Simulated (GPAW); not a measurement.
# O K-edge XANES of AgO (I4_1/a)

What does one-electron theory with a core hole give for the O K edge of AgO (I4_1/a)?

Program: GPAW 26.7.0. Level of theory: X-ray absorption from dipole matrix elements to empty bands, plane-wave PAW LDA. Results are calculated unless marked as measured.

### Step 1. Set-up

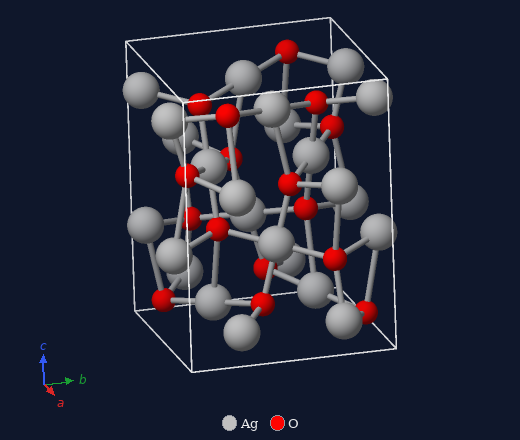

The cell as given, slightly off an axis (silver light grey, oxygen red). This picture shows the conventional cell, with its axes. Some periodic images of atoms are drawn too.

### Step 2. Ground state of the crystal

A plain self-consistent run shows whether there is a gap, which decides the set-up of the core-hole run.

scf.py reads:

```python
import numpy as np
from ase import Atoms
from ase.parallel import parprint, paropen
from gpaw import GPAW, PW, FermiDirac, Mixer, MixerDif, setup_paths
from gpaw.test import gen
setup_paths.insert(0, '.')
gen('O', name='nch1s', xcname='LDA', corehole=(1, 0, 0), write_xml=True)
from gpaw.mpi import world
world.barrier()

atoms = Atoms('Ag8O8',
    cell=[[-3.4165, 3.4165, 4.561],
     [3.4165, -3.4165, 4.561],
     [3.4165, 3.4165, -4.561]],
    scaled_positions=[[0.375, 0.125, 0.75],
     [0.375, 0.625, 0.75],
     [0.375, 0.625, 0.25],
     [0.875, 0.625, 0.25],
     [0.875, 0.625, 0.75],
     [0.875, 0.125, 0.75],
     [0.875, 0.125, 0.25],
     [0.375, 0.125, 0.25],
     [0.742, 0.3992, 0.8168],
     [0.6752, 0.992, 0.8428],
     [0.5824, 0.9252, 0.1832],
     [0.1492, 0.8324, 0.1572],
     [0.008, 0.8508, 0.6832],
     [0.0748, 0.258, 0.6572],
     [0.1676, 0.3248, 0.3168],
     [0.6008, 0.4176, 0.3428]],
    pbc=True)
atoms.calc = calc = GPAW(legacy_gpaw=True, mode=PW(500, force_complex_dtype=True), xc='LDA', setups={8: 'nch1s'},
    kpts={'size': (3, 3, 3), 'gamma': True}, occupations=FermiDirac(0.05),
    charge=0, mixer=Mixer(0.1, 5, 50), maxiter=150,
    convergence={'density': 0.0001, 'eigenstates': 1e-6}, txt='scf.txt')
energy = atoms.get_potential_energy() + calc.get_reference_energy()
ef = calc.get_fermi_level()
out = dict(energy=energy, fermi=ef, forces=atoms.get_forces().tolist())
parprint(f'all-electron energy {energy:.4f} eV, Fermi level {ef:.4f} eV')
ev = np.array([[calc.get_eigenvalues(k, s) for k in range(len(calc.get_ibz_k_points()))] for s in range(calc.get_number_of_spins())])
out['homo'], out['lumo'], out['counts'] = ev[ev < ef].max(), ev[ev > ef].min(), sorted(set((ev < ef).sum((0, 2)).tolist()))
out['filled'] = (ev[:, 0] < ef).sum(1).tolist()
import json
with paropen('out.json', 'w') as f:
    json.dump(out, f)
```

On the command line:

```sh
$ OMP_NUM_THREADS=1 mpirun -n 4 gpaw python scf.py
```

Numbers of over 12 decimals in the logs are rounded to 6 here.

Output:

```text
Input parameters:
  convergence: {density: 0.0001,
                eigenstates: 1e-06}
  kpts: {gamma: True,
         size: (3, 3, 3)}
  maxiter: 150
  mixer: {backend: pulay,
          beta: 0.1,
          method: separate,
          nmaxold: 5,
          weight: 50}
  mode: {ecut: 500.0,
         force_complex_dtype: True,
         name: pw}
  occupations: {fixmagmom: False,
                name: fermi-dirac,
                width: 0.05}
  setups: {8: nch1s}

Initialize ...

[... PAW data sets ...]

Reference energy: -1171939.522575  # eV

Spin-paired calculation

[... convergence settings ...]
Symmetries present (total): 1
  [... symmetry matrices ...]

27 k-points: 3 x 3 x 3 Monkhorst-Pack grid
14 k-points in the irreducible part of the Brillouin zone
       k-points in crystal coordinates                weights
   0:     0.00000000    0.00000000    0.00000000          1/27
   1:     0.00000000    0.00000000    0.33333333          2/27
   2:     0.00000000    0.33333333   -0.33333333          2/27
   3:     0.00000000    0.33333333    0.00000000          2/27
   4:     0.00000000    0.33333333    0.33333333          2/27
   5:     0.33333333   -0.33333333   -0.33333333          2/27
   6:     0.33333333   -0.33333333    0.00000000          2/27
   7:     0.33333333   -0.33333333    0.33333333          2/27
   8:     0.33333333    0.00000000   -0.33333333          2/27
   9:     0.33333333    0.00000000    0.00000000          2/27
          ...
  13:     0.33333333    0.33333333    0.33333333          2/27

Wave functions: Plane wave expansion
  Cutoff energy: 500.000 eV
  Number of coefficients (min, max): 5404, 5440
  Pulay-stress correction: 0.000000 eV/Ang^3 (de/decut=0.000000)
  Using FFTW library
  Wavefunction extrapolation:
    Improved wavefunction reuse through dual PAW basis

Occupation numbers: Fermi-Dirac:
  width: 0.0500  # eV

Eigensolver
   Davidson(niter=2)

Densities:
  Coarse grid: 35*35*35 grid
  Fine grid: 70*70*70 grid
  Total Charge: 0.000000

Density mixing:
  Method: separate
  Backend: pulay
  Linear mixing parameter: 0.1
  old densities: 5
  Width of damping distribution: 1.1
  Damping of long wavelength oscillations: 50

[... Hamiltonian set-up ...]
Number of atoms: 16
Number of atomic orbitals: 128
Number of bands in calculation: 115
Number of valence electrons: 184
Bands to converge: occupied

... initialized

Initializing position-dependent things.

Density initialized from atomic densities
Creating initial wave functions:
  115 bands from LCAO basis set

              Ag
                 O
           Ag      Ag
               O        O
                AAgO
                   O
              Ag      Ag
                 O
                   Ag    O
                     O

Atomic positions and initial magnetic moments

Positions:
   0 Ag     1.708250    3.416500   -1.140250    ( 0.0000,  0.0000,  0.0000)
   1 Ag     3.416500    1.708250    1.140250    ( 0.0000,  0.0000,  0.0000)
   2 Ag     1.708250    0.000000    3.420750    ( 0.0000,  0.0000,  0.0000)
   3 Ag    -0.000000    1.708250    5.701250    ( 0.0000,  0.0000,  0.0000)
   4 Ag     1.708250    3.416500    3.420750    ( 0.0000,  0.0000,  0.0000)
   5 Ag    -0.000000    5.124750    1.140250    ( 0.0000,  0.0000,  0.0000)
   6 Ag    -1.708250    3.416500    3.420750    ( 0.0000,  0.0000,  0.0000)
[...]
13 O      2.871227    1.619421   -1.479588    ( 0.0000,  0.0000,  0.0000)
  14 O      1.619421    0.545273    0.800912    ( 0.0000,  0.0000,  0.0000)
  15 O      0.545273    1.797079    3.081412    ( 0.0000,  0.0000,  0.0000)

Unit cell:
           periodic     x           y           z      points  spacing
  1. axis:    yes   -3.416500    3.416500    4.561000    35     0.1563
  2. axis:    yes    3.416500   -3.416500    4.561000    35     0.1563
  3. axis:    yes    3.416500    3.416500   -4.561000    35     0.1380

  Lengths:   6.644371   6.644371   6.644371
  Angles:  118.112721 118.112721  93.301178

Effective grid spacing dv^(1/3) = 0.1706

iter:   1   -94.013376
iter:   2   -82.776769   -1.39  -1.27
iter:   3   -77.420985   -1.30  -1.41
iter:   4   -77.131773   -2.55  -1.68
iter:   5   -76.963157   -2.53  -1.83
iter:   6   -76.770302   -2.99  -2.55
iter:   7   -76.766822   -4.11  -2.83
iter:   8   -76.768617c  -4.63  -2.94
iter:   9   -76.765186c  -4.66  -3.03
iter:  10   -76.765063c  -5.63  -3.43
iter:  11   -76.765132c  -5.98  -3.75
iter:  12   -76.765070c  -6.96c -4.11c

Converged after 12 iterations.

Dipole moment: (-16.265340, 16.265344, -0.000001) |e|*Ang

Energy contributions relative to reference atoms: (reference = -1171939.522575)

Kinetic:        +15.991288
Potential:      -24.896978
External:        +0.000000
XC:             -68.268380
Entropy (-ST):   -0.007105
Local:           +0.412553
SIC:             +0.000000
--------------------------
Free energy:    -76.768623
Extrapolated:   -76.765070

Showing only first 2 kpts
 Kpt  Band  Eigenvalues  Occupancy
  0    90      5.34769    1.79239
  0    91      5.34771    1.79233
  0    92      6.29620    0.00000
  0    93      6.54094    0.00000

  1    90      4.69265    2.00000
  1    91      4.93353    1.99994
  1    92      6.05321    0.00001
  1    93      6.19869    0.00000

Fermi level: 5.45547

Gap: 0.222 eV
Transition (v -> c):
  (s=0, k=0, n=91, [0.00, 0.00, 0.00]) -> (s=0, k=11, n=92, [0.33, 0.33, -0.33])
Direct/indirect transitions are different
Direct gap: 0.713 eV
Transition at: (s=0, k=11, n=91, [0.33, 0.33, -0.33])

Forces in eV/Ang:
  0 Ag    0.00001    0.00000    0.00000
  1 Ag   -0.00000    0.00001   -0.00000
  2 Ag   -0.00001   -0.00000    0.00000
  3 Ag    0.00000   -0.00001   -0.00000
  4 Ag   -0.00000   -0.00000   -0.00000
  5 Ag    0.00000   -0.00000    0.00000
  6 Ag    0.00000    0.00000   -0.00000
[...]
13 O    -0.40114    0.29941   -0.01242
 14 O     0.29950    0.40120   -0.01257
 15 O     0.40118   -0.29957   -0.01253
Scalar-relativistic atomic LDA calculation for O (Oxygen, Z=8)
Core hole in 1s state (1s occupation: 2.0)
300 radial gridpoints.
|------------------------------------------------|
|------------------------------------------------|
[... the atom generator's iteration count ...]

Energy contributions:
-------------------------
Kinetic:      +74.266897
XC:            -7.772280
Potential:   -141.018865
-------------------------
Total:        -74.524248

state      eigenvalue         ekin         rmax
-----------------------------------------------
1s^2.0 :   -18.772897    28.821965        0.130
2s^2.0 :    -0.872866     3.204810        0.874
2p^4.0 :    -0.337925     2.553337        0.813
-----------------------------------------------
(units: Bohr and Hartree)

Generating PAW setup
Kinetic energy of the core from tauc = 57.689706
Cutoffs:
rc(s)=1.300
rc(p)=1.130
rc(d)=1.170
rc(vbar)=1.300
rc(comp)=1.260
rc(nct)=1.300

Kinetic energy of the core states: 57.643930
Charge: 0.0
Core electrons: 2.0
Valence electrons: 6.0
Pseudo-core charge: 0.000776
Shape function alpha=6.299
Pseudo-electron charge 5.666261
state    eigenvalue         norm
--------------------------------
2s(2) :    -0.872866     1.079797
*s    :     0.127134
2p(4) :    -0.337925     0.876472
*p    :     0.662075
*d    :     0.000000
--------------------------------

Diagonalizing with gridspacing h=0.050

state   all-electron     PAW
-------------------------------
2s:      -0.872866    -0.873954
2p:      -0.337925    -0.341740
*d:                    0.050276
*f:                    0.077289
-------------------------------
all-electron energy -1172016.2876 eV, Fermi level 5.4555 eV
```

Wall time 77 s (4 MPI ranks of AMD EPYC 7R43, shared host); peak memory 0.37 GiB.

The mesh shows a gap of only 0.22 eV, so the system is treated as a metal and the core electron is put at the Fermi level (neutral cell).

### Step 3. Reference energy of the cell

The photon energy needs a difference of total energies, so the cell and mesh of the coming hole run are first run without a hole.

scf.py: that of step 2 with these lines changed.

```diff
@@ -32,3 +32,3 @@
 atoms.calc = calc = GPAW(legacy_gpaw=True, mode=PW(500, force_complex_dtype=True), xc='LDA', setups={8: 'nch1s'},
-    kpts={'size': (3, 3, 3), 'gamma': True}, occupations=FermiDirac(0.05),
+    kpts={'size': (4, 4, 4), 'gamma': True}, occupations=FermiDirac(0.1),
     charge=0, mixer=Mixer(0.1, 5, 50), maxiter=150,
```

Output:

```text
Input parameters:
  convergence: {density: 0.0001,
                eigenstates: 1e-06}
  kpts: {gamma: True,
         size: (4, 4, 4)}
  maxiter: 150
  mixer: {backend: pulay,
          beta: 0.1,
          method: separate,
          nmaxold: 5,
          weight: 50}
  mode: {ecut: 500.0,
         force_complex_dtype: True,
         name: pw}
  occupations: {fixmagmom: False,
                name: fermi-dirac,
[...]
2s(2) :    -0.872866     1.079797
*s    :     0.127134
2p(4) :    -0.337925     0.876472
*p    :     0.662075
*d    :     0.000000
--------------------------------

Diagonalizing with gridspacing h=0.050

state   all-electron     PAW
-------------------------------
2s:      -0.872866    -0.873954
2p:      -0.337925    -0.341740
*d:                    0.050276
*f:                    0.077289
-------------------------------
all-electron energy -1172016.2596 eV, Fermi level 5.4008 eV
[key lines of the parts left out:]
Converged after 12 iterations.
Dipole moment: (-16.261700, 16.261703, -0.000001) |e|*Ang
Free energy:    -76.771430
Fermi level: 5.40077
```

The job ended after 3.1 min (4 MPI ranks; peak memory 0.45 GiB).

Reference energy: -1172016.260 eV with the cores included.

[end of part 1 of 2]

[Banner, clock and machine lines of the logs are left out without a mark of their own.]

[Logs are printed without paths, hosts, clocks, repeated set-up lines and the standing remarks that a program may print on its own settings, such as how far it seeks lower states.]

[Hosts, paths, dates, database ids (printed as entryN), source tags and the programs' standing remarks are cut or masked in the printed files.]

[Lists of maxima count a maximum above −3 eV only where it reaches 4 % of the highest in the window and stands out from its surroundings by 2 % of it (1.5 % where it reaches 55 %); shoulders and weaker maxima are passed over, and of the rest the first, up to two pre-edge ones and the few strongest are named.]
